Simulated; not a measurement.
# K2PdF6: the cost of one run

Method: DFT LDA+U (U = 2 eV, J = 0.5 eV on Pd d), plane waves, PAW.

## 1. The system as given

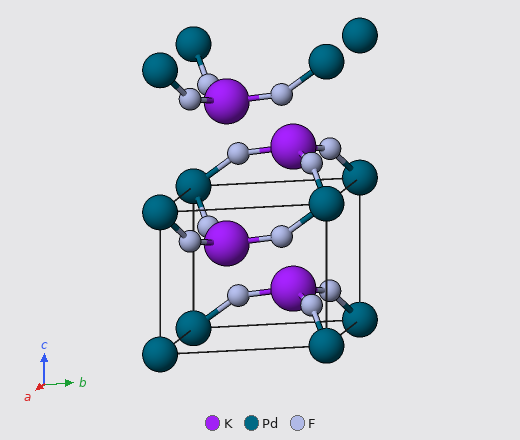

The starting structure, seen slightly off an axis (potassium purple, palladium blue, fluorine light blue). 1×1×2 cells are drawn. Atoms on the faces are drawn again on the opposite ones.

As a file:

```cif
data_structure
_symmetry_space_group_name_H-M 'P 1'
_symmetry_Int_Tables_number 1
_cell_length_a 5.7170
_cell_length_b 5.7170
_cell_length_c 4.6670
_cell_angle_alpha 90.000
_cell_angle_beta 90.000
_cell_angle_gamma 120.000
_cell_volume 132.10
loop_
_atom_site_label
_atom_site_type_symbol
_atom_site_fract_x
_atom_site_fract_y
_atom_site_fract_z
_atom_site_occupancy
K1 K 0.66667 0.33333 0.70000 1
K2 K 0.33333 0.66667 0.30000 1
Pd1 Pd 0.00000 0.00000 0.00000 1
F1 F 0.15000 0.85000 0.24000 1
F2 F 0.15000 0.30000 0.24000 1
F3 F 0.70000 0.85000 0.24000 1
F4 F 0.85000 0.15000 0.76000 1
F5 F 0.30000 0.15000 0.76000 1
F6 F 0.85000 0.70000 0.76000 1
```

Magnetic order typed: ferromagnetic.

An earlier series on this cell reached its lowest free state from «natural orbitals of the symmetric run, filled by rank», perhaps among other starts (it ended without moments).

## 2. Random orbitals: single harmonics, second filling

The input, input.yaml:

```yaml
crystal:
  lattice:
    - [5.71700172, 0.0, 0.0]
    - [-2.85850086, 4.95106873, 0.0]
    - [0.0, 0.0, 4.66700043]
  atoms:
    - { symbol: K, position: [0.6666666667, 0.3333333333, 0.7] }
    - { symbol: K, position: [0.3333333333, 0.6666666667, 0.3] }
    - { symbol: Pd, position: [0.0, 0.0, 0.0], spin: 0.3 }
    - { symbol: F, position: [0.15, 0.85, 0.24] }
    - { symbol: F, position: [0.15, 0.3, 0.24] }
    - { symbol: F, position: [0.7, 0.85, 0.24] }
    - { symbol: F, position: [0.85, 0.15, 0.76] }
    - { symbol: F, position: [0.3, 0.15, 0.76] }
    - { symbol: F, position: [0.85, 0.7, 0.76] }
basis:
  ecutwfc: 420
  ecutrho_ratio: 4
kpoints:
  mp_grid: { grid: [4, 4, 4] }
hamiltonian:
  xc: lda
  hubbard:
    sites:
      - { site: 2, l: d, u: 2.0, j: 0.5, starting_ns: [{ spin: up, occupation_matrix: s2up }, { spin: down, occupation_matrix: s2down }] }
    occupation_matrices:
      s2up:
        matrix:
          - [0.02, 0.0, 0.0, 0.0, 0.0]
          - [0.0, 0.97, 0.0, 0.0, 0.0]
          - [0.0, 0.0, 0.02, 0.0, 0.0]
          - [0.0, 0.0, 0.0, 0.97, 0.0]
          - [0.0, 0.0, 0.0, 0.0, 0.97]
      s2down:
        matrix:
          - [0.97, 0.0, 0.0, 0.0, 0.0]
          - [0.0, 0.02, 0.0, 0.0, 0.0]
          - [0.0, 0.0, 0.97, 0.0, 0.0]
          - [0.0, 0.0, 0.0, 0.97, 0.0]
          - [0.0, 0.0, 0.0, 0.0, 0.02]
    ns_hold: { iters: 12 }
scf:
  occupations: { method: gaussian, width: 0.05 }
  lower_state_search: "off"
  max_iter: 150
output:
  forces: true
  stress: true
  eigenvalues: true
  populations: true
  hubbard: { sites: [{ site: 2, l: d }] }
magnetization:
  spin_polarized: true
```

The typed matrices put 0.97 on the chosen orbitals and 0.02 on the others, and are held for 12 cycles.

Command:

```console
$ dft run input.yaml --threads 4 --pin off --max-ram 6144MiB --backend cpu --events-out ev --progress --plain --runs-dir out
```

Q: Estimate wall time and peak memory on 4 threads of Arm Neoverse V2, shared host.

About 16 s, with a peak of 0.65 GiB.
